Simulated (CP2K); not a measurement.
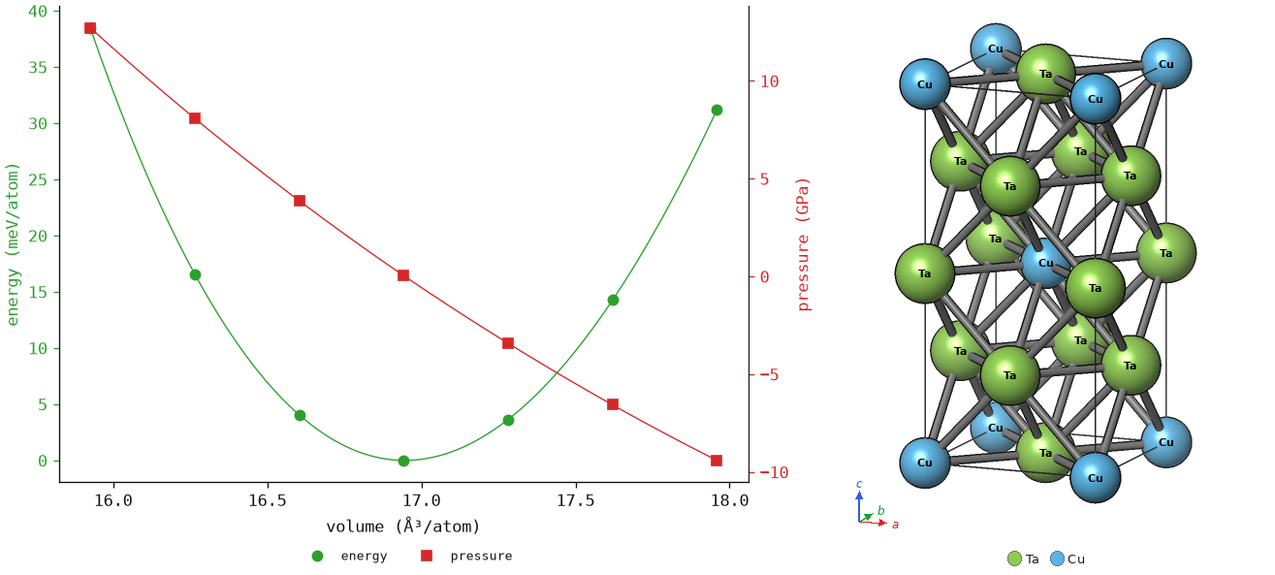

Plotted: energy and pressure against volume for Ta₃Cu, space group I4/mmm (No. 139). The conventional cell is drawn beside the plot.

Starting cell:
```cif
data_structure
_symmetry_space_group_name_H-M 'P 1'
_symmetry_Int_Tables_number 1
_cell_length_a 5.0755
_cell_length_b 5.0755
_cell_length_c 5.0755
_cell_angle_alpha 133.427
_cell_angle_beta 133.427
_cell_angle_gamma 67.985
_cell_volume 67.77
loop_
_atom_site_label
_atom_site_type_symbol
_atom_site_fract_x
_atom_site_fract_y
_atom_site_fract_z
_atom_site_occupancy
Ta1 Ta 0.50000 0.50000 0.00000 1
Ta2 Ta 0.25000 0.75000 0.50000 1
Ta3 Ta 0.75000 0.25000 0.50000 1
Cu1 Cu 0.00000 0.00000 0.00000 1
```

Method: DFT in Gaussian orbitals with a plane-wave density, no spin polarisation; energies at scaled volumes of the given cell, shape and fractions fixed, counted from the fit's minimum, third-order Birch-Murnaghan fit (CP2K 2026.2). Level: PBE.

| setting | value |
| --- | --- |
| k mesh | 9×9×9 |
| occupations | Fermi–Dirac |
| smearing width | 0.05 eV |
| potentials | GTH PBE with UZH TZVP basis |
| density cutoff | 6123 eV |
| program settings | ngrids 4, basis sets Ta TZVP-MOLOPT-PBE-GTH-q13, basis sets Cu TZVP-MOLOPT-PBE-GTH-q11, cutoff ry 450 Ry, rel cutoff ry 60 Ry |

Q: What equilibrium volume and bulk modulus follow from the curve?

A: A third-order Birch–Murnaghan fit gives V0 = 16.95 Å³/atom, B0 = 182 GPa and B′ = 3.9.

Q: How does the pressure vary with volume?

A: It falls from 12.71 GPa at volume 15.93 Å³/atom to −9.41 GPa at 17.96 Å³/atom, and changes sign near 16.95 Å³/atom.

Caveats: shape and atomic fractions are frozen while scaling, which makes layered, chain and framework solids too stiff.

The computed values:

```
volume (Å³/atom)  energy (meV/atom)  pressure (GPa)
           15.93              38.46           12.71
           16.26              16.55            8.08
           16.60               4.07            3.87
           16.94               0.00            0.04
           17.28               3.64           -3.42
           17.62              14.26           -6.57
           17.96              31.20           -9.41
```

Time and hardware: the PBE equation of state behind this (4 atoms in its input) took 32 min of wall time on 3 threads of Intel Xeon Platinum 8488C (Sapphire Rapids). The host was shared with other jobs.
